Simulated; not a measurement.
# C₂HSi (doublet): PBE, r2SCAN, PBE0, B3LYP, wB97M-V, B2PLYP, RPA-PBE over vertical spin and charge gaps, cc-pVTZ

How well do these functionals follow the top wave-function level for C₂HSi (doublet) over vertical spin and charge gaps?

Computed with an electronic-structure code, Gaussian basis. Level: cc-pVTZ, all electrons in the functionals, frozen cores in the correlation of double hybrids and RPA.

To be run: PBE, r2SCAN, PBE0, B3LYP, wB97M-V, B2PLYP, RPA-PBE, at charge 0, doublet; charge 0, quartet; charge 1, singlet; charge 1, triplet.

5 further runs of the same task are left out: 5 set aside as unsound or not needed.

## (1) The geometry

The geometry is a PBE0/def2-TZVP stationary point (not a proven minimum).

4 atoms, charge 0, spin multiplicity 2.

Atoms are counted from 1 here; the program's logs count them from 0.

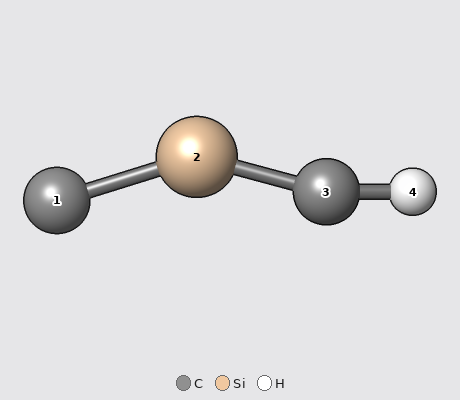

The geometry (carbon grey, silicon light orange, hydrogen white); atoms are numbered from 1 in the order of the file.

Geometry (Å):

| atom | x (Å) | y (Å) | z (Å) |
| --- | --- | --- | --- |
| C1 | -0.01246 | -0.27712 | 1.75580 |
| Si2 | -0.00445 | 0.22721 | 0.01818 |
| C3 | 0.03903 | -0.23306 | -1.57771 |
| H4 | -0.19265 | -0.25172 | -2.62877 |

No dispersion term is added; wB97M-V holds VV10 nonlocal correlation. B3LYP takes the VWN-RPA correlation.

The geometry shown and the zero of energy belong to the point charge 0, doublet. The yardstick, UCCSD(T), and other wave-function levels (R restricted, U unrestricted, valence and pair active spaces) come from earlier runs.

## (2) PBE, charge 0, doublet

The input, in.yaml:

```yaml
crystal:
  periodic: [false, false, false]
  atoms:
    - {symbol: C, position_ang: [-0.012455, -0.277117, 1.755797]}
    - {symbol: Si, position_ang: [-0.004451, 0.227208, 0.018184]}
    - {symbol: C, position_ang: [0.039031, -0.233056, -1.577710]}
    - {symbol: H, position_ang: [-0.192654, -0.251725, -2.628772]}
basis:
  gaussian: {orbitals: cc-pVTZ}
magnetization: {spin_polarized: true, initial_magnetization: 1}
hamiltonian: {xc: {name: PBE}}
output: {orbitals: {seedname: orbitals}}
```

Run with:

```console
$ dft run in.yaml --threads 2 --pin off --events-out ev --progress --plain --max-ram 24576MiB --backend cuda --devices 0, --max-vram 18GiB
```

What it wrote, cut to the lines that bear on the results:

```text
Functional definition: PBE
  name "PBE"
  cite "Perdew, Burke & Ernzerhof, Phys. Rev. Lett. 77, 3865 (1996) doi:10.1103/PhysRevLett.77.3865"
  parent pbe
[...]
663 factors; their error is unknown
[...]
mean field -9953.17753567 eV, -365.7725279298 hartree, gradient 4.9e-6 eV, S^2 1.086018; 10 other end points of the search recorded, 0 dependent functions left out
reference -9953.17756519 eV, -365.7725290145 hartree; 14, 13 occupied and 94, 95 virtual orbitals, 663 factors
Total energy: -9953.17756519 eV, -365.7725290145 hartree
```

Wall time 13 s (1 × H100 (card shared with other runs) with 2 threads of AMD EPYC 7R13, shared host); peak host memory 0.76 GiB.

From the report: ⟨S²⟩ of the determinant 1.086 (pure doublet: 0.75).

## (3) PBE, charge 0, quartet

Changes to in.yaml since step 2:

```diff
@@ -9,3 +9,3 @@
   gaussian: {orbitals: cc-pVTZ}
-magnetization: {spin_polarized: true, initial_magnetization: 1}
+magnetization: {spin_polarized: true, initial_magnetization: 3}
 hamiltonian: {xc: {name: PBE}}
```

Launched as before.

What it wrote, cut to the lines that bear on the results:

```text
Functional definition: PBE
  name "PBE"
  cite "Perdew, Burke & Ernzerhof, Phys. Rev. Lett. 77, 3865 (1996) doi:10.1103/PhysRevLett.77.3865"
  parent pbe
[...]
663 factors; their error is unknown
[...]
mean field -9952.75837847 eV, -365.7571241870 hartree, gradient 5.4e-6 eV, S^2 3.835236; 6 other end points of the search recorded, 0 dependent functions left out
reference -9952.75840855 eV, -365.7571252921 hartree; 15, 12 occupied and 93, 96 virtual orbitals, 663 factors
Total energy: -9952.75840855 eV, -365.7571252921 hartree
```

Run time: 12 s. Hardware: 1 × H100 (card shared with other runs) with 2 threads of AMD EPYC 7R13, shared host; peak host memory 0.75 GiB.

From the report: ⟨S²⟩ of the determinant 3.835 (pure quartet: 3.75).

From charge 0, doublet: +40.4 kJ/mol.

## (4) PBE, charge 1, singlet

Changes to in.yaml since step 3:

```diff
@@ -9,3 +9,4 @@
   gaussian: {orbitals: cc-pVTZ}
-magnetization: {spin_polarized: true, initial_magnetization: 3}
+total_charge: 1
+magnetization: {spin_polarized: true, initial_magnetization: 0}
 hamiltonian: {xc: {name: PBE}}
```

Run with:

```console
$ dft run in.yaml --threads 1 --pin off --events-out ev --progress --plain --max-ram 4096MiB --backend cpu
```

What it wrote, cut to the lines that bear on the results:

```text
Functional definition: PBE
  name "PBE"
  cite "Perdew, Burke & Ernzerhof, Phys. Rev. Lett. 77, 3865 (1996) doi:10.1103/PhysRevLett.77.3865"
  parent pbe
[...]
663 factors; their error is unknown
[...]
mean field -9944.22220765 eV, -365.4434256953 hartree, gradient 1.4e-5 eV, S^2 1.123990; 13 other end points of the search recorded, 0 dependent functions left out
reference -9944.22224025 eV, -365.4434268932 hartree; 13, 13 occupied and 95, 95 virtual orbitals, 663 factors
Total energy: -9944.22224025 eV, -365.4434268932 hartree
```

It took 12 s on 1 thread of AMD EPYC 7R13, shared host.

From the report: ⟨S²⟩ of the determinant 1.124 (pure singlet: 0.00). The determinant is far from a pure spin state, so its energy mixes those of several spin states (harmless only where they are near-degenerate, as at dissociation).

From charge 0, doublet: +864.1 kJ/mol.

## (5) PBE, charge 1, triplet

Changes to in.yaml since step 4:

```diff
@@ -10,3 +10,3 @@
 total_charge: 1
-magnetization: {spin_polarized: true, initial_magnetization: 0}
+magnetization: {spin_polarized: true, initial_magnetization: 2}
 hamiltonian: {xc: {name: PBE}}
```

Run with:

```console
$ dft run in.yaml --threads 2 --pin off --events-out ev --progress --plain --max-ram 24576MiB --backend cuda --devices 0, --max-vram 18GiB
```

What it wrote, cut to the lines that bear on the results:

```text
Functional definition: PBE
  name "PBE"
  cite "Perdew, Burke & Ernzerhof, Phys. Rev. Lett. 77, 3865 (1996) doi:10.1103/PhysRevLett.77.3865"
  parent pbe
[...]
663 factors; their error is unknown
[...]
mean field -9943.61256693 eV, -365.4210218120 hartree, gradient 7.1e-6 eV, S^2 2.448246; 10 other end points of the search recorded, 0 dependent functions left out
reference -9943.61259901 eV, -365.4210229909 hartree; 14, 12 occupied and 94, 96 virtual orbitals, 663 factors
Total energy: -9943.61259901 eV, -365.4210229909 hartree
```

It took 12 s on 1 × H100 (card shared with other runs) with 2 threads of AMD EPYC 7R13, shared host; peak host memory 0.76 GiB.

From the report: ⟨S²⟩ of the determinant 2.448 (pure triplet: 2.00).

From charge 0, doublet: +922.9 kJ/mol.

## (6) r2SCAN, charge 0, doublet

Changes to in.yaml since step 5:

```diff
@@ -9,5 +9,4 @@
   gaussian: {orbitals: cc-pVTZ}
-total_charge: 1
-magnetization: {spin_polarized: true, initial_magnetization: 2}
-hamiltonian: {xc: {name: PBE}}
-output: {orbitals: {seedname: orbitals}}
+magnetization: {spin_polarized: true, initial_magnetization: 1}
+hamiltonian: {xc: {name: r2SCAN}}
+output: {forces: true}
```

Launched as before.

What it wrote:

```text
Functional definition: r2SCAN
  name "r2SCAN"
  cite "Furness, Kaplan, Ning, Perdew & Sun, J. Phys. Chem. Lett. 11, 8208 (2020) doi:10.1021/acs.jpclett.0c02405"
  cite "Furness, Kaplan, Ning, Perdew & Sun, J. Phys. Chem. Lett. 11, 9248 (2020) doi:10.1021/acs.jpclett.0c03077"
  parent r2scan
  parameter k0 = 0.174
  parameter k1 = 0.065
  parameter a1 = 4.9479
  exchange = r2scan_x(k0 = k0, k1 = k1, a1 = a1)
  correlation = r2scan_c
663 factors; their error is unknown
mean field evaluation 1: about -9942.7865 eV, gradient 5.1e1 eV
mean field evaluation 2: about -9801.4773 eV, gradient 1.2e2 eV
mean field evaluation 4: about -9914.0013 eV, gradient 7.7e1 eV
mean field evaluation 8: about -9957.7430 eV, gradient 1.8e0 eV
mean field evaluation 16: about -9957.9522 eV, gradient 4.3e-2 eV
mean field evaluation 32: about -9957.9249 eV, gradient 2.1e-7 eV
mean field evaluation 64: about -9957.9053 eV, gradient 2.6e-4 eV
mean field evaluation 96: about -9957.9249 eV, gradient 9.6e-3 eV
mean field evaluation 128: about -9957.7290 eV, gradient 1.3e0 eV
mean field -9957.92493841 eV, -365.9469917627 hartree, gradient 2.4e-7 eV, S^2 1.407362; 10 other end points of the search recorded, 0 dependent functions left out
the calculation of the forces begins
reference -9957.92494846 eV, -365.9469921318 hartree; 14, 13 occupied and 94, 95 virtual orbitals, 663 factors
Total energy: -9957.92494846 eV, -365.9469921318 hartree
Atom 0 at    -0.012455    -0.277117     1.755797 Å, force    -0.004643    -0.051725     0.022211 eV/Å
Atom 1 at    -0.004451     0.227208     0.018184 Å, force    -0.006370     0.215981     0.416933 eV/Å
Atom 2 at     0.039031    -0.233056    -1.577710 Å, force     0.010120    -0.147059    -0.470699 eV/Å
Atom 3 at    -0.192654    -0.251725    -2.628772 Å, force     0.000893    -0.017197     0.031554 eV/Å
Dipole moment:    -0.031748     0.194266    -0.431349 e Å
```

Wall time 19 s (1 × H100 (card shared with other runs) with 2 threads of AMD EPYC 7R13, shared host); peak host memory 0.78 GiB.

From the report: ⟨S²⟩ of the determinant 1.407 (pure doublet: 0.75). The determinant is far from a pure spin state, so its energy mixes those of several spin states (harmless only where they are near-degenerate, as at dissociation).

## (7) r2SCAN, charge 0, quartet

Changes to in.yaml since step 6:

```diff
@@ -9,3 +9,3 @@
   gaussian: {orbitals: cc-pVTZ}
-magnetization: {spin_polarized: true, initial_magnetization: 1}
+magnetization: {spin_polarized: true, initial_magnetization: 3}
 hamiltonian: {xc: {name: r2SCAN}}
```

The command is unchanged.

What it wrote:

```text
Functional definition: r2SCAN
  name "r2SCAN"
  cite "Furness, Kaplan, Ning, Perdew & Sun, J. Phys. Chem. Lett. 11, 8208 (2020) doi:10.1021/acs.jpclett.0c02405"
  cite "Furness, Kaplan, Ning, Perdew & Sun, J. Phys. Chem. Lett. 11, 9248 (2020) doi:10.1021/acs.jpclett.0c03077"
  parent r2scan
  parameter k0 = 0.174
  parameter k1 = 0.065
  parameter a1 = 4.9479
  exchange = r2scan_x(k0 = k0, k1 = k1, a1 = a1)
  correlation = r2scan_c
663 factors; their error is unknown
mean field evaluation 1: about -9948.1382 eV, gradient 4.1e1 eV
mean field evaluation 2: about -9896.1464 eV, gradient 8.0e1 eV
mean field evaluation 4: about -9951.4085 eV, gradient 2.9e1 eV
mean field evaluation 8: about -9957.7413 eV, gradient 7.6e-1 eV
mean field evaluation 16: about -9957.7574 eV, gradient 1.8e-2 eV
mean field evaluation 32: about -9957.7574 eV, gradient 3.5e-5 eV
mean field -9957.75738663 eV, -365.9408343482 hartree, gradient 2.0e-5 eV, S^2 4.025626; 6 other end points of the search recorded, 0 dependent functions left out
the calculation of the forces begins
reference -9957.75739679 eV, -365.9408347216 hartree; 15, 12 occupied and 93, 96 virtual orbitals, 663 factors
Total energy: -9957.75739679 eV, -365.9408347216 hartree
Atom 0 at    -0.012455    -0.277117     1.755797 Å, force     0.118422     0.187728    -1.225773 eV/Å
Atom 1 at    -0.004451     0.227208     0.018184 Å, force    -0.187482     0.355726     1.802101 eV/Å
Atom 2 at     0.039031    -0.233056    -1.577710 Å, force    -0.045027    -0.839131    -0.615621 eV/Å
Atom 3 at    -0.192654    -0.251725    -2.628772 Å, force     0.114087     0.295677     0.039293 eV/Å
Dipole moment:    -0.048533     0.117870    -0.230223 e Å
```

Wall time 8 s (1 × H100 (card shared with other runs) with 2 threads of AMD EPYC 7R13, shared host); peak host memory 0.78 GiB.

From the report: ⟨S²⟩ of the determinant 4.026 (pure quartet: 3.75).

From charge 0, doublet: +16.2 kJ/mol.

## (8) r2SCAN, charge 1, singlet

Changes to in.yaml since step 7:

```diff
@@ -9,4 +9,4 @@
   gaussian: {orbitals: cc-pVTZ}
-magnetization: {spin_polarized: true, initial_magnetization: 3}
+total_charge: 1
+magnetization: {spin_polarized: true, initial_magnetization: 0}
 hamiltonian: {xc: {name: r2SCAN}}
-output: {forces: true}
```

Run with:

```console
$ dft run in.yaml --threads 1 --pin off --events-out ev --progress --plain --max-ram 4096MiB --backend cpu
```

What it wrote, cut to the lines that bear on the results:

```text
Functional definition: r2SCAN
  name "r2SCAN"
  cite "Furness, Kaplan, Ning, Perdew & Sun, J. Phys. Chem. Lett. 11, 8208 (2020) doi:10.1021/acs.jpclett.0c02405"
  cite "Furness, Kaplan, Ning, Perdew & Sun, J. Phys. Chem. Lett. 11, 9248 (2020) doi:10.1021/acs.jpclett.0c03077"
  parent r2scan
[...]
663 factors; their error is unknown
[...]
mean field -9948.98763813 eV, -365.6185520354 hartree, gradient 1.8e-5 eV, S^2 1.491509; 13 other end points of the search recorded, 0 dependent functions left out
reference -9948.98764857 eV, -365.6185524190 hartree; 13, 13 occupied and 95, 95 virtual orbitals, 663 factors
Total energy: -9948.98764857 eV, -365.6185524190 hartree
```

Wall time 32 s (1 thread of AMD EPYC 7R13, shared host); peak memory 0.27 GiB.

From the report: ⟨S²⟩ of the determinant 1.492 (pure singlet: 0.00). The determinant is far from a pure spin state, so its energy mixes those of several spin states (harmless only where they are near-degenerate, as at dissociation).

From charge 0, doublet: +862.3 kJ/mol.

## (9) r2SCAN, charge 1, triplet

Changes to in.yaml since step 8:

```diff
@@ -10,3 +10,4 @@
 total_charge: 1
-magnetization: {spin_polarized: true, initial_magnetization: 0}
+magnetization: {spin_polarized: true, initial_magnetization: 2}
 hamiltonian: {xc: {name: r2SCAN}}
+output: {forces: true}
```

Run with:

```console
$ dft run in.yaml --threads 2 --pin off --events-out ev --progress --plain --max-ram 24576MiB --backend cuda --devices 0, --max-vram 18GiB
```

What it wrote:

```text
Functional definition: r2SCAN
  name "r2SCAN"
  cite "Furness, Kaplan, Ning, Perdew & Sun, J. Phys. Chem. Lett. 11, 8208 (2020) doi:10.1021/acs.jpclett.0c02405"
  cite "Furness, Kaplan, Ning, Perdew & Sun, J. Phys. Chem. Lett. 11, 9248 (2020) doi:10.1021/acs.jpclett.0c03077"
  parent r2scan
  parameter k0 = 0.174
  parameter k1 = 0.065
  parameter a1 = 4.9479
  exchange = r2scan_x(k0 = k0, k1 = k1, a1 = a1)
  correlation = r2scan_c
663 factors; their error is unknown
mean field evaluation 1: about -9917.4198 eV, gradient 7.0e1 eV
mean field evaluation 2: about -9680.1230 eV, gradient 1.4e2 eV
mean field evaluation 4: about -9916.2789 eV, gradient 6.3e1 eV
mean field evaluation 8: about -9948.5423 eV, gradient 1.4e0 eV
mean field evaluation 16: about -9948.6518 eV, gradient 1.6e-1 eV
mean field evaluation 32: about -9948.6287 eV, gradient 7.9e-4 eV
mean field evaluation 64: about -9948.4770 eV, gradient 1.5e-2 eV
mean field evaluation 96: about -9948.6286 eV, gradient 4.0e-2 eV
mean field evaluation 128: about -9947.7971 eV, gradient 3.1e0 eV
mean field evaluation 160: about -9948.5026 eV, gradient 1.2e0 eV
mean field -9948.62869711 eV, -365.6053611959 hartree, gradient 1.6e-6 eV, S^2 2.954187; 10 other end points of the search recorded, 0 dependent functions left out
the calculation of the forces begins
reference -9948.62870757 eV, -365.6053615805 hartree; 14, 12 occupied and 94, 96 virtual orbitals, 663 factors
Total energy: -9948.62870757 eV, -365.6053615805 hartree
Atom 0 at    -0.012455    -0.277117     1.755797 Å, force     0.124646     0.056845    -1.094479 eV/Å
Atom 1 at    -0.004451     0.227208     0.018184 Å, force    -0.243961     0.913346     2.717819 eV/Å
Atom 2 at     0.039031    -0.233056    -1.577710 Å, force     0.081303    -1.297562    -1.415960 eV/Å
Atom 3 at    -0.192654    -0.251725    -2.628772 Å, force     0.038011     0.327371    -0.207379 eV/Å
Dipole moment:    -0.017997     0.065776    -0.197604 e Å
```

Run time: 19 s. Hardware: 1 × H100 (card shared with other runs) with 2 threads of AMD EPYC 7R13, shared host; peak host memory 0.79 GiB.

From the report: ⟨S²⟩ of the determinant 2.954 (pure triplet: 2.00). The determinant is far from a pure spin state, so its energy mixes those of several spin states (harmless only where they are near-degenerate, as at dissociation).

From charge 0, doublet: +897.0 kJ/mol.

## (10) PBE0, charge 0, doublet

Changes to in.yaml since step 9:

```diff
@@ -9,5 +9,4 @@
   gaussian: {orbitals: cc-pVTZ}
-total_charge: 1
-magnetization: {spin_polarized: true, initial_magnetization: 2}
-hamiltonian: {xc: {name: r2SCAN}}
-output: {forces: true}
+magnetization: {spin_polarized: true, initial_magnetization: 1}
+hamiltonian: {xc: {name: PBE0}}
+output: {forces: true, orbitals: {seedname: orbitals}}
```

Same command.

What it wrote, cut to the lines that bear on the results:

```text
Functional definition: PBE0
  name "PBE0"
  cite "Adamo & Barone, J. Chem. Phys. 110, 6158 (1999) doi:10.1063/1.478522"
  cite "Perdew, Burke & Ernzerhof, Phys. Rev. Lett. 77, 3865 (1996) doi:10.1103/PhysRevLett.77.3865"
  parent pbe
[...]
690 factors; their error is unknown
[...]
mean field -9953.65194053 eV, -365.7899619869 hartree, gradient 4.3e-6 eV, S^2 1.419381; 10 other end points of the search recorded, 0 dependent functions left out
[...]
Total energy: -9953.65196321 eV, -365.7899628202 hartree
Atom 0 at    -0.012455    -0.277117     1.755797 Å, force    -0.000529    -0.016175     0.071572 eV/Å
Atom 1 at    -0.004451     0.227208     0.018184 Å, force    -0.007871     0.060762     0.083957 eV/Å
Atom 2 at     0.039031    -0.233056    -1.577710 Å, force     0.011031    -0.052104    -0.173764 eV/Å
Atom 3 at    -0.192654    -0.251725    -2.628772 Å, force    -0.002630     0.007517     0.018235 eV/Å
Dipole moment:    -0.042131     0.208026    -0.432024 e Å
```

Run time: 11 s. Hardware: 1 × H100 (card shared with other runs) with 2 threads of AMD EPYC 7R13, shared host; peak host memory 0.78 GiB.

From the report: ⟨S²⟩ of the determinant 1.419 (pure doublet: 0.75). The determinant is far from a pure spin state, so its energy mixes those of several spin states (harmless only where they are near-degenerate, as at dissociation).

## (11) PBE0, charge 0, quartet

Changes to in.yaml since step 10:

```diff
@@ -9,3 +9,3 @@
   gaussian: {orbitals: cc-pVTZ}
-magnetization: {spin_polarized: true, initial_magnetization: 1}
+magnetization: {spin_polarized: true, initial_magnetization: 3}
 hamiltonian: {xc: {name: PBE0}}
```

The command is unchanged.

What it wrote, cut to the lines that bear on the results:

```text
Functional definition: PBE0
  name "PBE0"
  cite "Adamo & Barone, J. Chem. Phys. 110, 6158 (1999) doi:10.1063/1.478522"
  cite "Perdew, Burke & Ernzerhof, Phys. Rev. Lett. 77, 3865 (1996) doi:10.1103/PhysRevLett.77.3865"
  parent pbe
[...]
690 factors; their error is unknown
[...]
mean field -9953.43532794 eV, -365.7820016211 hartree, gradient 2.1e-5 eV, S^2 4.005318; 4 other end points of the search recorded, 0 dependent functions left out
[...]
Total energy: -9953.43535101 eV, -365.7820024689 hartree
Atom 0 at    -0.012455    -0.277117     1.755797 Å, force     0.115414     0.146295    -1.061466 eV/Å
Atom 1 at    -0.004451     0.227208     0.018184 Å, force    -0.174219     0.347014     1.522935 eV/Å
Atom 2 at     0.039031    -0.233056    -1.577710 Å, force    -0.059032    -0.773217    -0.485583 eV/Å
Atom 3 at    -0.192654    -0.251725    -2.628772 Å, force     0.117837     0.279909     0.024115 eV/Å
Dipole moment:    -0.049815     0.129464    -0.258526 e Å
```

Wall time 6.5 s (1 × H100 (card shared with other runs) with 2 threads of AMD EPYC 7R13, shared host); peak host memory 0.78 GiB.

From the report: ⟨S²⟩ of the determinant 4.005 (pure quartet: 3.75).

From charge 0, doublet: +20.9 kJ/mol.

Orbitals, density, ELF and potential are computed afterwards from the orbital file.

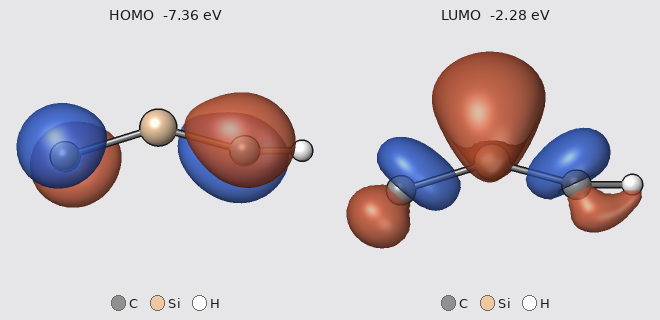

PBE0/cc-pVTZ orbitals (alpha spin) near the gap, drawn at the value that encloses 70 % of each; the two colours are the two signs.

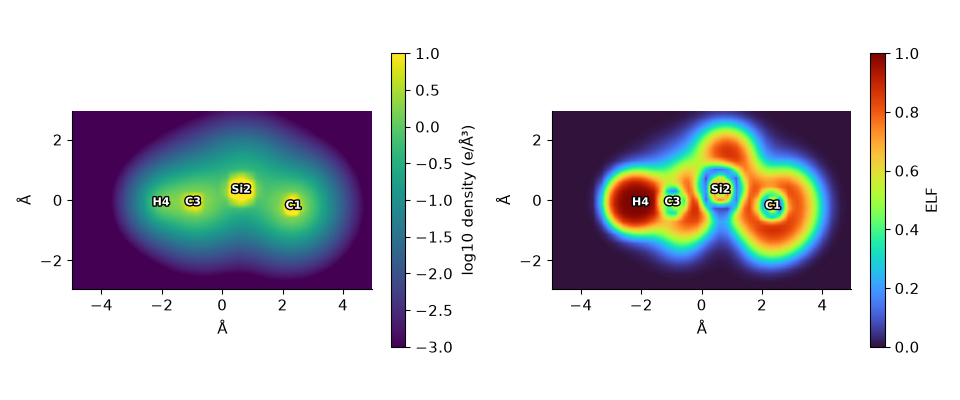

Density (left) and ELF (right) in a plane through or near 4 of the atoms.

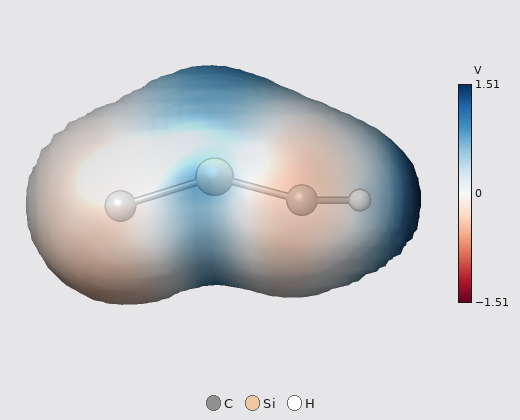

Electrostatic potential on the surface of density 0.002 e/bohr³; red is low, blue high. It runs from -0.42 V near C1 to 1.51 V near H4.

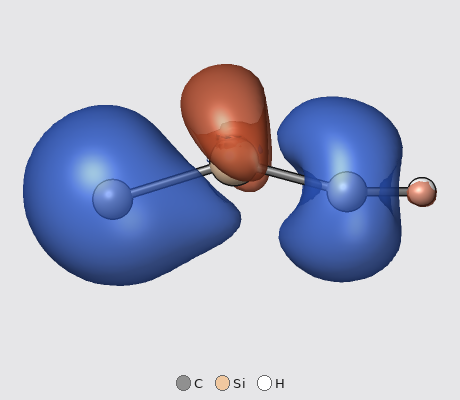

Spin density at ±0.05 e/Å³ (alpha excess blue, beta excess red).

[end of part 1 of 3]
